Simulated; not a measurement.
# Real and imaginary parts of ε for AgI

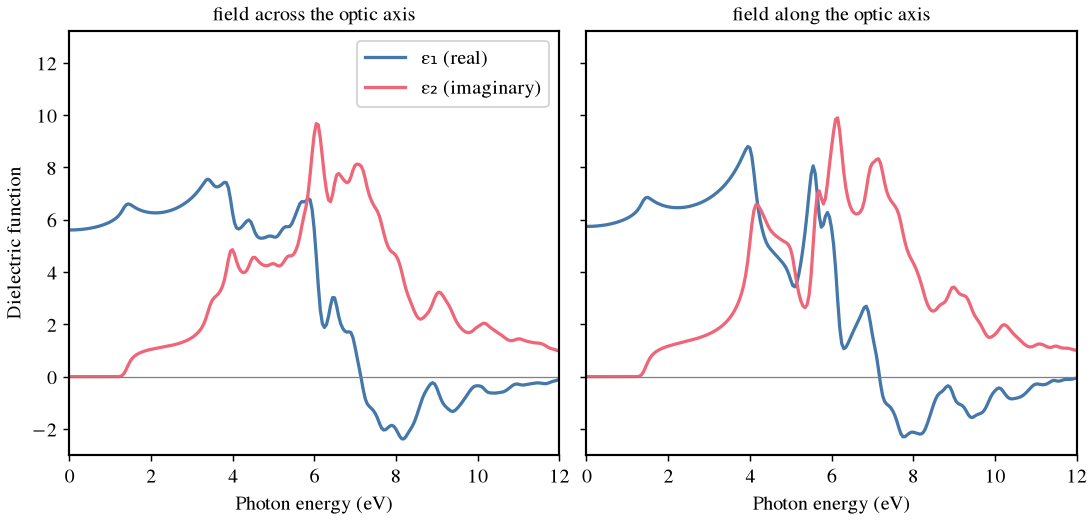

AgI (space group P6₃mc, No. 186); a = 4.590 Å and c = 7.520 Å. The response was computed with PBE, for independent particles, on a mesh of 9 × 9 × 4 k-points, with Gaussian lines of 0.17 eV full width.

The curve of ε₁ starts from ε∞ = 5.61 with the field across the optic axis, which gives a refractive index of 2.37 for light well below the gap. ε₂ is largest at 6.0 eV, where it reaches 9.67, with further clear peaks at 4.0, 7.1 and 9.1 eV. ε₁ turns negative at 7.1 eV. With the field along the optic axis, ε₁ starts from 5.74 (an index of 2.40). ε₂ is largest at 6.2 eV, where it reaches 9.90, with further clear peaks at 4.2, 7.1 and 9.0 eV. ε₁ turns negative at 7.2 eV. The smallest vertical gap on the mesh is 1.38 eV.

Weak waves in the curves can still stem from the k-mesh. Excitons are missing, so measured absorption is stronger near its onset. Local fields are left out too. PBE as a rule gives too small a gap, while the missing spin–orbit coupling, sizeable for I, as a rule widens it.

Cost of the run (SCF and optical response, PBE, AgI, 4 atoms, k-mesh 6×6×3, cutoff 420 eV, dense mesh 9×9×4): 2.5 min of wall time on 4 threads of Arm Neoverse V1, shared host.
